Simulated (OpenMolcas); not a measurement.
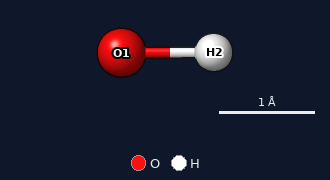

Figure 1. The starting structure (ball-and-stick view, seen on its broad side; atoms are numbered from 1 in the order of the input). Bond lengths as drawn: H–O 0.97 Å.

## Run report: HO, geometry relaxation (part 1 of 4)

System: HO, multiplicity 2.
Method: PBE0/def2-SVP, UKS (OpenMolcas 26.06).

The geometry comes from this level: PBE0-D4/def2-TZVP.

### Output
```
--- Start Module: gateway ---

                                              &GATEWAY

                       available to each process: 1.9 GB of memory, 1 thread

 Basis Set     1 Label: O.DEF2-SVP
 Basis set is read from library:.
 basistype.tbl is not found

 Basis Set     2 Label: H.DEF2-SVP
 Basis set is read from library:.
 basistype.tbl is not found

++    Symmetry information:
      ---------------------

                    Character Table for C1

                             E
                    a        1  x, y, xy, Rz, z, xz, Ry, yz, Rx, I
--

++    Basis set information:
      ----------------------

      Basis set label: O.DEF2-SVP.........

      Electronic valence basis set:
      ------------------
      Associated Effective Charge   8.000000 au
      Associated Actual Charge      8.000000 au
      Nuclear Model: Point charge

      Shell  nPrim  nBasis  Cartesian Spherical Contaminant
         s       7       3        X
         p       4       2        X
         d       1       1                 X

      Basis set label: H.DEF2-SVP.........

      Electronic valence basis set:
      ------------------
      Associated Effective Charge   1.000000 au
      Associated Actual Charge      1.000000 au
      Nuclear Model: Point charge

      Shell  nPrim  nBasis  Cartesian Spherical Contaminant
         s       4       2        X
         p       1       1        X
--

++    Molecular structure info:
      -------------------------

                    ************************************************
                    **** Cartesian Coordinates / bohr, angstrom ****
                    ************************************************

     Center  Label                x              y              z                     x              y              z
        1      O1               0.785899      -0.251617       0.405441              0.415880      -0.133150       0.214550
        2      H2              -0.785899       0.251617      -0.405441             -0.415880       0.133150      -0.214550
--

            Nuclear Potential Energy              4.35057425 au

--- Stop Module: gateway /rc=_RC_ALL_IS_WELL_ ---

>>> EXPORT MOLCAS_MAXITER = 50

--- Start Module: seward ---

                                              &SEWARD

                       available to each process: 1.9 GB of memory, 1 thread

               SEWARD will generate:
                  Multipole Moment integrals up to order  2
                  Kinetic Energy integrals
                  Nuclear Attraction integrals (point charge)
                  One-Electron Hamiltonian integrals
                  Velocity integrals
                  Orbital angular momentum around (  0.6927  -0.2218   0.3574 )
                  Velocity quadrupole around (  0.6927  -0.2218   0.3574 )
                  Two-Electron Repulsion integrals

                   Integrals are discarded if absolute value <: 1.00E-14
                   Integral cutoff threshold is set to       <: 1.00E-16

            Nuclear Potential Energy              4.35057425 au

      Basis set specifications :
      Symmetry species         a
      Basis functions           19

--- Stop Module: seward /rc=_RC_ALL_IS_WELL_ ---

--- Start Module: scf ---

                                                &SCF

                       available to each process: 1.9 GB of memory, 1 thread

++    Input section:
      --------------

      Header of the integral files:

      Cartesian coordinates in angstrom:
      -----------------------------------------------------
      No.  Label        X            Y            Z
      -----------------------------------------------------
       1   O1         0.41588000  -0.13315000   0.21455000
       2   H2        -0.41588000   0.13315000  -0.21455000
      -----------------------------------------------------
      Nuclear repulsion energy =    4.35057425
--

++    Orbital specifications:
      -----------------------

      Symmetry species               1
                                     a
      Frozen orbitals                0
      Occupied orbitals alpha        5
      Occupied orbitals beta         4
      Secondary orbitals alpha      14
      Secondary orbitals beta       15
      Deleted orbitals               0
      Total number of orbitals      19
      Number of basis functions     19
--

      Molecular charge                           0.000

      Numerical integration parameters
      --------------------------------
      Radial quadrature type:                         MHL
      Size of radial grid:                            75
      Lebedev angular grid:                           29
      Angular grid pruned with the crowding factor:  3.00E+00
                                 and fading factor:  6.00E+00
      Screening threshold for integral computation:   1.00E-11
      Radial quadrature accuracy:                     1.00E-25
      Maximum batch size:                             128
      AO values are stored on disk
      The same grid will be used for all iterations.

      DFT functional specifications
      -----------------------------
      Using Libxc version: 6.2.2
      Please cite the following reference:
      S. Lehtola, C. Steigemann, M. J.T. Oliveira, and M. A.L. Marques.,  SoftwareX 7, 1–5 (2018) doi:10.1016/j.softx.2017.11.002

      * PBEH (PBE0)

++    Optimization specifications:
      ----------------------------

      SCF Algorithm: Conventional USCF
      D(i)-D(i-1) density differences are used
      Number of density matrices in core                 5
      Maximum number of NDDO SCF iterations            400
      Maximum number of HF SCF iterations              400
      Threshold for SCF energy change             1.00E-09
      Threshold for density matrix                1.00E-04
      Threshold for Fock matrix                   1.50E-04
      Threshold for linear dependence             1.00E-09
      Threshold at which DIIS is turned on        1.50E-01
      Maximum depth in the DIIS procedure                5
      Maximum depth in the BFGS Hessian update          30
      Threshold at which QNR/C2DIIS is turned on  7.50E-02
      Threshold for Norm(delta) (QNR/C2DIIS)      1.00E-03
      All orbitals punched on: UHFORB
--

      Input vectors read from INPORB
      Orbital file label: *Guess orbitals

++ Convergence information
                               UHF PBE0       iterations: Energy and convergence statistics

Iter     Tot. PBE0       One-elec.       Two-elec.     Energy      Max Dij or  Max Fij      DNorm      TNorm      AccCon     Time
         Energy          Energy          Energy        Change      Delta Norm                                                in Sec.
   1   -75.504530947  -119.079213693    39.224108496   0.00E+00    2.10E-01*   1.35E-01*    3.64E+00   3.39E+01   None         0.
   2   -75.580565770  -119.231955227    39.300815208  -7.60E-02*   7.67E-02*   4.83E-02*    9.98E-01   3.41E+01   EDIIS        0.
   3   -75.586211000  -119.489010555    39.552225305  -5.65E-03*   1.69E-02*   1.51E-02*    2.55E-01   3.42E+01   c2DIIS       0.
   4   -75.587514205  -119.234253507    39.296165053  -1.30E-03*   3.45E-02*   7.94E-03*    4.87E-02   3.41E+01   QNRc2DIIS    0.
   5   -75.587510295  -119.418145051    39.480060508   3.91E-06*   1.73E-02*   8.16E-03*    4.66E-02   3.41E+01   QNRc2DIIS    0.
   6   -75.587678804  -119.326307776    39.388054723  -1.69E-04*   1.08E-03*   1.89E-04*    2.37E-02   3.41E+01   QNRc2DIIS    0.
   7   -75.587679007  -119.325814462    39.387561205  -2.03E-07*   3.34E-04    8.00E-05     1.36E-03   3.41E+01   QNRc2DIIS    0.
   8   -75.587679034  -119.325989553    39.387736270  -2.67E-08*   3.00E-05    8.76E-06     4.52E-04   3.41E+01   QNRc2DIIS    0.
   9   -75.587679034  -119.326009140    39.387755857  -1.98E-10    5.95E-06    1.10E-06     4.67E-05   3.41E+01   QNRc2DIIS    0.

       Convergence after   9 Iterations
--

 *****************************************************************************************************************************
 *                                             SCF/KS-DFT Program, Final results                                             *
 *                                                       Final Results                                                       *
 *****************************************************************************************************************************

::    Total KS-DFT energy                             -75.5876790341
      One-electron energy                            -119.3260091399
      Two-electron energy                              39.3877558567
      Nuclear repulsion energy                          4.3505742491
      Kinetic energy (interpolated)                    75.2280554765
      Virial theorem                                    1.0047804447
      Total spin, S(S+1)                                0.7519904125
      Total spin, S                                     0.5009947115
      Max non-diagonal density matrix element           0.0000041583
      Max non-diagonal Fock matrix element              0.0000004552

      No orbitals printed
      No orbitals printed

++    Molecular charges:
      ------------------

      Mulliken charges per centre
      ---------------------------

                            O1                      H2
                     alpha        beta       alpha        beta
      Total        4.6059      3.5777      0.3941      0.4223
      Total              8.1836                  0.8164

      Charge           -0.1836                  0.1836

      Total electronic charge=    9.000000

      Total            charge=   -0.000000
--

++    Molecular orbitals:
      -------------------

      Title: Natural orbitals

      Molecular orbitals for symmetry species 1: a

          Orbital            1         2         3         4         5         6         7         8         9        10
          Energy          -19.2373   -0.3282   -0.4686   -0.9858   -0.2716    1.3346    1.1041    0.9646    1.1078    0.4189
          Occ. No.          2.0000    1.9999    1.9998    1.9993    1.0000    0.0007    0.0002    0.0001    0.0000    0.0000

        1 O1     1s         0.9969   -0.0000    0.0862   -0.2677   -0.0000    0.1577   -0.0380   -0.0000   -0.2291   -0.0066
        2 O1     1s        -0.0210   -0.0000    0.2093   -0.5830   -0.0000    0.6404   -0.4014   -0.0000   -1.4089   -0.1766
        3 O1     1s         0.0271   -0.0000    0.3303   -0.3470   -0.0000   -0.1629    0.9924   -0.0000    2.1698    0.8555
        4 O1     2px        0.0082   -0.2926    0.4523    0.0961    0.1793   -0.2486   -0.5678    0.4189    0.3892    0.2732
        5 O1     2px        0.0035   -0.2165    0.2341    0.0096    0.1194   -0.3356    0.0022   -0.4210   -1.1341   -0.3824
        6 O1     2py       -0.0026    0.0273   -0.1448   -0.0308    0.6555    0.0796    0.1818   -0.0390   -0.1246   -0.0875
        7 O1     2py       -0.0011    0.0202   -0.0750   -0.0031    0.4366    0.1074   -0.0007    0.0392    0.3631    0.1224
        8 O1     2pz        0.0042    0.5841    0.2333    0.0496    0.0592   -0.1283   -0.2929   -0.8362    0.2008    0.1409
        9 O1     2pz        0.0018    0.4321    0.1208    0.0050    0.0395   -0.1731    0.0011    0.8404   -0.5851   -0.1973
       10 O1     3d2-       0.0006   -0.0026    0.0079    0.0019   -0.0133    0.2787   -0.2417    0.0161    0.0116   -0.0120
       11 O1     3d1-       0.0003    0.0037    0.0039    0.0013   -0.0071    0.0892   -0.0830   -0.0231   -0.0020   -0.0082
       12 O1     3d0        0.0002   -0.0111    0.0026    0.0038   -0.0012   -0.3364    0.2429    0.0696   -0.0642   -0.0241
       13 O1     3d1+      -0.0008   -0.0092   -0.0112   -0.0059   -0.0034    0.0514    0.0065    0.0577    0.0545    0.0380
       14 O1     3d2+      -0.0008    0.0060   -0.0113   -0.0021   -0.0086   -0.4757    0.4040   -0.0378   -0.0287    0.0136
       15 H2     1s         0.0003    0.0000   -0.3788   -0.2271    0.0000   -0.6235   -0.6439    0.0000   -0.9622    0.7597
       16 H2     1s        -0.0051    0.0000   -0.1009   -0.0111   -0.0000   -0.1915   -0.5003    0.0000   -0.5474   -1.7120
       17 H2     2px        0.0028   -0.0149   -0.0248   -0.0318    0.0073   -0.0380    0.0406   -0.0998   -0.0033   -0.0999
       18 H2     2py       -0.0009    0.0014    0.0079    0.0102    0.0267    0.0122   -0.0130    0.0093    0.0011    0.0320
       19 H2     2pz        0.0014    0.0298   -0.0128   -0.0164    0.0024   -0.0196    0.0209    0.1992   -0.0017   -0.0516

          Orbital           11        12        13        14        15        16        17        18        19
          Energy            0.9207    1.4287    1.4113    1.4265    2.7530    2.9646    2.6181    2.9217    2.9408
          Occ. No.          0.0000    0.0000    0.0000    0.0000    0.0000    0.0000    0.0000    0.0000    0.0000

        1 O1     1s         0.0000    0.1836   -0.0000   -0.0000    0.0844    0.0247    0.0000    0.0000    0.0000
        2 O1     1s         0.0000    0.8546   -0.0000   -0.0000    0.2742    0.0674    0.0000    0.0000    0.0000
        3 O1     1s        -0.0000   -0.7379   -0.0000   -0.0000    1.4739    0.2027    0.0000    0.0000    0.0000
        4 O1     2px       -0.2454    0.4178    0.0047    0.0634   -0.4951    0.0477   -0.0000    0.0518   -0.0046
        5 O1     2px        0.2741   -0.7365   -0.1069   -0.2504   -0.9046   -0.3573   -0.0000   -0.1184    0.0546
        6 O1     2py       -0.8970   -0.1338    0.0170   -0.0059    0.1585   -0.0153    0.0000   -0.0048   -0.0168
        7 O1     2py        1.0020    0.2358   -0.3908    0.0233    0.2896    0.1144    0.0000    0.0110    0.1994
        8 O1     2pz       -0.0811    0.2155    0.0015   -0.1266   -0.2554    0.0246   -0.0000   -0.1033   -0.0015
        9 O1     2pz        0.0906   -0.3800   -0.0353    0.4999   -0.4667   -0.1843   -0.0000    0.2364    0.0180
       10 O1     3d2-       0.0000   -0.1950   -0.1551    0.0142   -0.2890   -0.2872    0.4190   -0.1657   -0.7765
       11 O1     3d1-       0.0000   -0.0529   -0.0828   -0.0204   -0.1407   -0.1888   -0.8620    0.2369   -0.4145
       12 O1     3d0        0.0000    0.3192   -0.0137    0.0614   -0.0751   -0.5048   -0.1344   -0.7150   -0.0687
       13 O1     3d1+       0.0000   -0.1234   -0.0394    0.0510    0.3890    0.8353   -0.1959   -0.5934   -0.1970
       14 O1     3d2+       0.0000    0.3478   -0.1009   -0.0334    0.4181    0.3392    0.1577    0.3888   -0.5053
       15 H2     1s        -0.0000   -0.6183    0.0000    0.0000   -1.3500   -0.6781   -0.0001    0.0000   -0.0000
       16 H2     1s        -0.0000    0.2590    0.0000    0.0000   -0.6303    0.1110   -0.0000   -0.0000   -0.0000
       17 H2     2px        0.0108    0.1067    0.2567    0.4561   -1.4382   -0.0724   -0.0000    0.1947   -0.1495
       18 H2     2py        0.0395   -0.0341    0.9383   -0.0425    0.4605    0.0232    0.0000   -0.0182   -0.5463
       19 H2     2pz        0.0036    0.0550    0.0848   -0.9105   -0.7420   -0.0374   -0.0000   -0.3888   -0.0493
--

++    Molecular properties:
      ---------------------

      Charge (e):
                      =   -0.0000
      Dipole Moment (debye):
      Origin of the operator (angstrom)=    0.3666   -0.1174    0.1891
                   X= -1.4850E+00               Y=  4.7545E-01               Z= -7.6612E-01           Total=  1.7373E+00
      Quadrupole Moment (debye*angstrom):
      Origin of the operator (angstrom)=    0.3666   -0.1174    0.1891
                  XX= -4.7625E+00              XY= -1.9072E-01              XZ=  7.9161E-01              YY= -5.1324E+00
                  YZ= -1.5117E-01              ZZ= -5.9214E+00
      In traceless form (debye*angstrom)
                  XX=  7.6432E-01              XY= -2.8608E-01              XZ=  1.1874E+00              YY=  2.0958E-01
                  YZ= -2.2676E-01              ZZ= -9.7390E-01
--

--- Stop Module: scf /rc=_RC_ALL_IS_WELL_ ---
--- Module scf spent 1 second ---

--- Start Module: slapaf ---

                                              &SLAPAF

                       available to each process: 1.9 GB of memory, 1 thread

--- Stop Module: slapaf /rc=_RC_INVOKED_OTHER_MODULE_ ---

--- Start Module: alaska ---

                                              &ALASKA

                       available to each process: 1.9 GB of memory, 1 thread

                     Threshold for contributions to the gradient: 1.000E-07

                    ********************************************
                    * Symmetry Adapted Cartesian Displacements *
                    ********************************************

           Irreducible representation : a
           Basis function(s) of irrep: x, y, xy, Rz, z, xz, Ry, yz, Rx, I

 Basis Label        Type   Center Phase
   1   O1           x         1     1
   2   O1           y         1     1
   3   O1           z         1     1
   4   H2           x         2     1
   5   H2           y         2     1
   6   H2           z         2     1

                     No automatic utilization of translational and rotational invariance of the energy is employed.

 Rotational correction to the DFT gradient is turned off due to close-to-degeneracy problems!

 DFT contribution computed for a moving grid.

 Conventional ERI gradients!

 **************************************************
 *              Molecular gradients               *
 **************************************************

  Irreducible representation: a
 ------------------------------------------------------------------------------------------
                              X                       Y                       Z
 ------------------------------------------------------------------------------------------
  O1               -2.76579976672364E-03    8.85510806366896E-04   -1.42685952795674E-03
  H2                2.76579976672542E-03   -8.85510806366452E-04    1.42685952795762E-03
 ------------------------------------------------------------------------------------------

--- Stop Module: alaska /rc=_RC_ALL_IS_WELL_ ---

--- Start Module: slapaf ---

                                              &SLAPAF

                       available to each process: 1.9 GB of memory, 1 thread

++       Slapaf input parameters:
         ------------------------

 Maximum number of iterations:                50
 Convergence test a la Schlegel.
 Convergence criterion on gradient/para.<=: 3.0E-04
 Convergence criterion on step/parameter<=: 3.0E-04
 Convergence criterion on energy change <=: 0.0E+00
 Parameters for step-restricted optimization
 Maximum step length (initial seed):       3.00E-01

 -RFO activated with parameters:
   Maximum number of data points used in RFO:      5
 Line search is performed

 -Optimization for minimum.
  Optimization method: RS-RFO.

 -Initial Hessian guessed by Hessian Model Function (HMF).
  HMF augmented with weak interactions.

 -Hessian update method: Broyden-Fletcher-Goldfarb-Shanno
  Maximum number of points in Hessian update:  5

 -Relaxation will be done on non-redundant internal coordinates, based on
  force constant weighted redundant internal coordinates.

--
```

Timing: the OpenMolcas run behind this (2 atoms in its input) took 21 s of wall time on one thread of Intel Xeon Platinum 8259CL (Skylake/Cascade Lake). Launch command: `pymolcas run.input > run.log`. The host was shared, so the time is rough.
